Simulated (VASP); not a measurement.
# Band structure of CdS, by element

Hawleyite (CdS), cubic, space group F4̄3m (No. 216), a = 5.833 Å. An LDA calculation by VASP (7 × 7 × 7 k-points). The size of the dots shows how much of each state lies on each element, as shares of the weight projected on atoms.

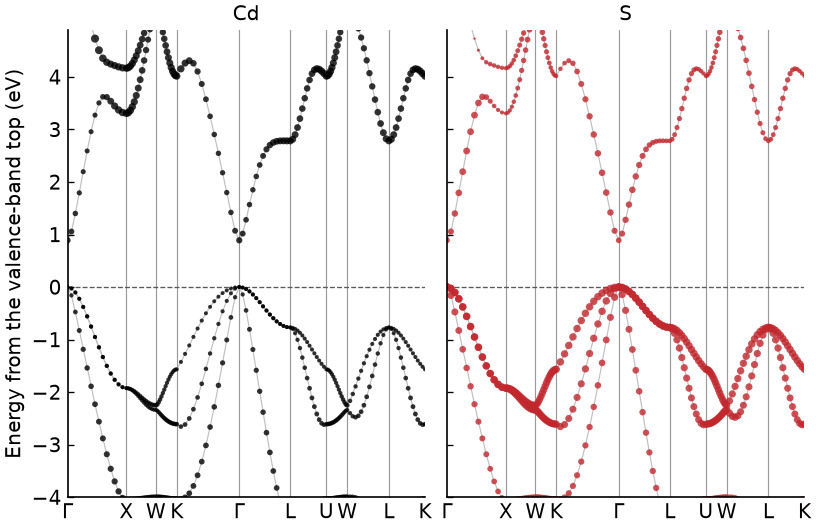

At the valence-band top, at Γ, 79 % of the weight lies on S and 21 % on Cd. At the conduction-band bottom, at Γ, 54 % of the weight lies on Cd and 46 % on S. Both band edges lie at Γ on this path. The smallest gap on the path, 0.89 eV, is a vertical one to within 0.01 eV. Gaps from LDA tend to fall short of measured ones, often by a third or more. The run leaves out spin–orbit coupling, which splits some of these bands by up to a few tenths of an eV.

Run time: 22 s on 2 MPI ranks of AMD EPYC 9R45 (Zen 5), shared host (VASP, SCF and bands, LDA, CdS, 2 atoms, k-mesh 7×7×7, cutoff 400 eV).
